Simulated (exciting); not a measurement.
# SiO2 (Quartz): the Si L₂,₃ edge from the Bethe–Salpeter equation, part 3 of 3

How far do the exchange and direct terms reshape the Si L₂,₃ edge of SiO2 (Quartz)?

exciting sodium; X-ray absorption, core-level Bethe-Salpeter equation, exchange and statically screened direct term, Tamm-Dancoff, all-electron LAPW+lo PBEsol.

So far. Step 5 (Independent particles): Maxima (height): 6.4 eV (0.70), 9.7 eV (0.70), 11.4 eV (0.61), 13.3 eV (0.50) and 15.3 eV (0.59). Against the singlet run the r.m.s. difference is 71 %. Moving the earlier curve by +6.1 eV leaves 32 %. The highest maximum lies at 6.4 eV (0.70), against -0.5 eV (1.00). Step 6 (Exchange alone): Maxima (height): 6.4 eV (0.68), 9.7 eV (0.69), 11.5 eV (0.60), 13.3 eV (0.50) and 15.3 eV (0.60). The spectrum differs from the independent-particle run by 3 % r.m.s.

## 8. Coarser mesh

Changed against the first singlet run: k mesh from 3×3×2 to 2×2×1.

input.xml reads:

```
<input>
  <title>SiO2</title>
  <structure speciespath="." autormt="false" epslat="1.0e-5">
    <crystal>
      <basevect>9.2895156817 0.0000000000 0.0000000000</basevect>
      <basevect>-4.6447578409 8.0449565692 0.0000000000</basevect>
      <basevect>0.0000000000 0.0000000000 10.2217175788</basevect>
    </crystal>
    <species speciesfile="Si.xml" rmt="1.708">
      <atom coord="0.4697000000 0.4697000000 0.0000000000"/>
      <atom coord="0.0000000000 0.5303000000 0.6666666667"/>
      <atom coord="0.5303000000 0.0000000000 0.3333333333"/>
    </species>
    <species speciesfile="O.xml" rmt="1.238">
      <atom coord="0.8538000000 0.2680000000 0.4523333333"/>
      <atom coord="0.7320000000 0.5858000000 0.7856666667"/>
      <atom coord="0.4142000000 0.1462000000 0.1190000000"/>
      <atom coord="0.2680000000 0.8538000000 0.5476666667"/>
      <atom coord="0.5858000000 0.7320000000 0.2143333333"/>
      <atom coord="0.1462000000 0.4142000000 0.8810000000"/>
    </species>
  </structure>
  <groundstate do="skip" xctype="GGA_PBE_SOL" ngridk="3 3 3" rgkmax="6.5" gmaxvr="14" nempty="8" swidth="0.001" maxscl="100" epsengy="1e-5"/>
  <xs xstype="BSE" ngridk="2 2 1" ngridq="2 2 1" vkloff="0.097 0.273 0.493" rgkmax="6.5" nempty="42" gqmax="3" lmaxapwwf="5" lmaxemat="3" broad="0.01654" tevout="true">
    <energywindow intv="3.002 4.642" points="446"/>
    <screening screentype="full" nempty="70"/>
    <BSE xas="true" xasspecies="1" xasatom="1" xasedge="L23" bsetype="singlet" nstlxas="1 38"/>
    <qpointset>
      <qpoint>0 0 0</qpoint>
    </qpointset>
    <plan>
      <doonly task="xsgeneigvec"/>
      <doonly task="writepmatxs"/>
      <doonly task="scrgeneigvec"/>
      <doonly task="scrwritepmat"/>
      <doonly task="screen"/>
      <doonly task="scrcoulint"/>
    </plan>
  </xs>
</input>
```

input.xml for the exchange start (cutoff and plan only) reads:

```
  gqmax="2.5"
  <plan>
    <doonly task="exccoulint"/>
  </plan>
```

input.xml for the last start (plan only) reads:

```
  <plan>
    <doonly task="bse"/>
  </plan>
```

Run with:

```
$ OMP_NUM_THREADS=1 mpirun -n 4 exciting
$ OMP_NUM_THREADS=1 mpirun -n 4 exciting
$ OMP_NUM_THREADS=4 exciting
```

Numbers of over 12 decimals in the logs are rounded to 6 here.

Log:

```text
| EXCITING SODIUM started for task xsgeneigvec ( 301)                          =
One-shot GS runs for BSE calculations
One-shot GS runs for k+qmt/2 grids
Info(xsgeneigvec): Generating eigenvectors for Q-point      1
Info(xsgeneigvec): Generation of eigenvectors finished
| EXCITING SODIUM started for task writepmatxs ( 320)                          =
Info(writepmatxs): Momentum matrix elements finished
| EXCITING SODIUM started for task scrgeneigvec ( 401)                         =
One-shot GS runs for BSE calculations
One-shot GS runs for k+qmt/2 grids
[...]
Info(setup_bse_block): Setting up RR part of hamiltonian
Info(setup_bse_block): Singlet spin state
Info(bse): Diagonalizing RR Hamiltonian (TDA)
Info(bse): Invoking Lapack routine ZHEEVR
       912 eigen solutions found in the interval:
         i1=       1 i2=     912
Info(bse): Writing excition energies and oscillator strengths to text file.
Info(makespectrum_dist): Making spectrum using formula for coupling with time reversed AR basis.
Info(makespectrum_dist): Using formalism for vanishing momentum transfer.
Info(writederived): Writing quantities derived from the macroscopic dielectric function.
Info(bselauncher): Spectrum finished for iqmt=  1
Info(bselauncher): All done for BSE type singlet
```

Wall time 4 min (4 MPI ranks of Arm Neoverse V1, shared host).

These settings are cheaper. Against the singlet run the r.m.s. difference is 15 %. The highest maximum lies at -1.7 eV (1.18), against -0.5 eV (1.00). The first bright state moves from -1.94 to -1.76 eV. The lowest bare transition of this run lies at 2.11 eV, against 0.74. A coarse mesh samples few band energies, and it inflates the long-range part of the attraction.

| E (eV) | first run | this run |
| --- | --- | --- |
| -6.0 | 0.03 | 0.03 |
| -5.0 | 0.04 | 0.04 |
| -4.0 | 0.07 | 0.07 |
| -3.0 | 0.18 | 0.17 |
| -2.0 | 0.90 | 0.86 |
| -1.0 | 0.84 | 1.10 |
| 0.0 | 0.91 | 0.69 |
| 1.0 | 0.48 | 0.42 |
| 2.0 | 0.39 | 0.40 |
| 3.0 | 0.45 | 0.45 |
| 4.0 | 0.49 | 0.46 |
| 5.0 | 0.60 | 0.66 |
| 6.0 | 0.84 | 0.83 |
| 7.0 | 0.62 | 0.64 |
| 8.0 | 0.44 | 0.43 |
| 9.0 | 0.38 | 0.33 |
| 10.0 | 0.38 | 0.38 |
| 11.0 | 0.34 | 0.36 |
| 12.0 | 0.31 | 0.28 |
| 13.0 | 0.33 | 0.34 |
| 14.0 | 0.35 | 0.34 |
| 15.0 | 0.34 | 0.39 |
| 16.0 | 0.35 | 0.44 |
| 17.0 | 0.31 | 0.36 |

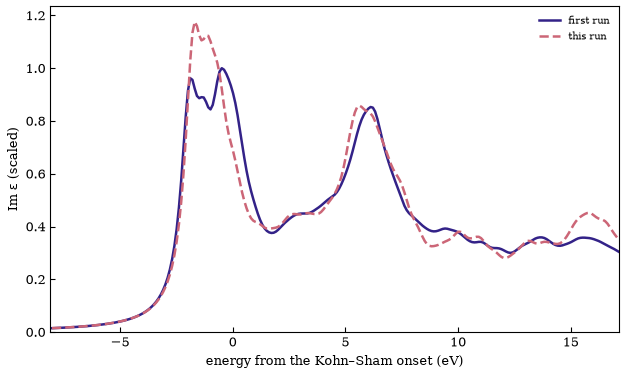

This run beside the first singlet run.

## 9. The levels of theory side by side

| level | curve passes 0.15 (eV) | highest maximum (eV) | its height |
| --- | --- | --- | --- |
| IP | 2.2 | 6.4 | 0.70 |
| RPA | 2.2 | 9.7 | 0.69 |
| singlet | -3.1 | -0.5 | 1.00 |

| E (eV) | IP | RPA | singlet |
| --- | --- | --- | --- |
| -6.0 | 0.01 | 0.01 | 0.03 |
| -5.0 | 0.01 | 0.01 | 0.04 |
| -4.0 | 0.01 | 0.01 | 0.07 |
| -3.0 | 0.01 | 0.01 | 0.18 |
| -2.0 | 0.02 | 0.01 | 0.90 |
| -1.0 | 0.02 | 0.02 | 0.84 |
| 0.0 | 0.03 | 0.03 | 0.91 |
| 1.0 | 0.07 | 0.07 | 0.48 |
| 2.0 | 0.14 | 0.13 | 0.39 |
| 3.0 | 0.32 | 0.30 | 0.45 |
| 4.0 | 0.55 | 0.51 | 0.49 |
| 5.0 | 0.62 | 0.59 | 0.60 |
| 6.0 | 0.68 | 0.65 | 0.84 |
| 7.0 | 0.66 | 0.65 | 0.62 |
| 8.0 | 0.54 | 0.53 | 0.44 |
| 9.0 | 0.62 | 0.60 | 0.38 |
| 10.0 | 0.67 | 0.67 | 0.38 |
| 11.0 | 0.58 | 0.57 | 0.34 |
| 12.0 | 0.56 | 0.57 | 0.31 |
| 13.0 | 0.48 | 0.49 | 0.33 |
| 14.0 | 0.49 | 0.49 | 0.35 |
| 15.0 | 0.57 | 0.57 | 0.34 |
| 16.0 | 0.54 | 0.56 | 0.35 |
| 17.0 | 0.58 | 0.59 | 0.31 |

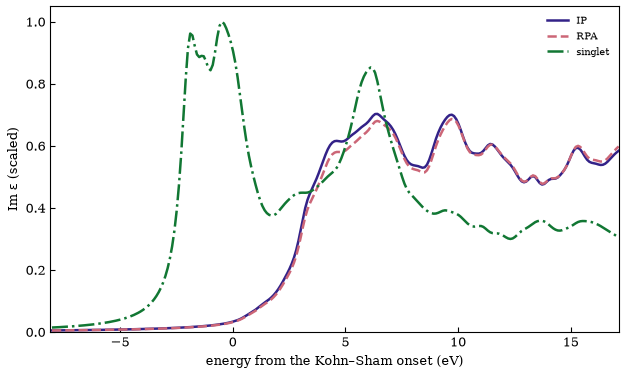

The spectrum at each level.

## 10. What came out

```json
{
  "absorber and edge": "Si L₂,₃, atom 1",
  "surroundings": "4 O at 1.61 Å (tetrahedral, site symmetry 2)",
  "first bright state": "-1.94 eV from the Kohn–Sham onset, on this mesh",
  "highest maximum": "-0.5 eV",
  "cost of the BSE run": "20 min on 4 MPI ranks of Arm Neoverse V1, shared host; the last task ran on as many threads"
}
```

**Reading.** Is a core exciton bound? Yes on this mesh: the first bright state (over 5 % of the brightest) lies at -1.94 eV from the Kohn–Sham onset and at -2.68 eV from the lowest bare transition of its own mesh. Exchange alone changes the independent-particle spectrum by 3 % r.m.s. Binding energies aren't converged on 18 k points, and fine structure above the first lines is partly noise of the mesh. The kernel cutoff is low for a compact core orbital, so the effect of exchange is a lower bound. The zero comes from the unshifted 3×3×3 ground-state mesh; it is exact only where the band minimum lies on that mesh. The conduction states carry no spin here, so the exchange coupling to the spinor core hole is only partly held. The Kohn–Sham onset, 94 eV, is no photon energy (tabulated edge of the element: 99.2 eV): the scale needs a rigid shift. Bands and screening come from semilocal DFT, whose small gap overscreens. Vibrations and energy-dependent lifetimes are left out. The structure is a published determination, not relaxed.

[Banner, clock and machine lines of the logs are left out without a mark of their own.]

[Logs are printed without paths, hosts, clocks, repeated set-up lines and the standing remarks that a program may print on its own settings, such as how far it seeks lower states.]

[Hosts, paths, dates, database ids (printed as entryN), source tags and the programs' standing remarks are cut or masked in the printed files.]
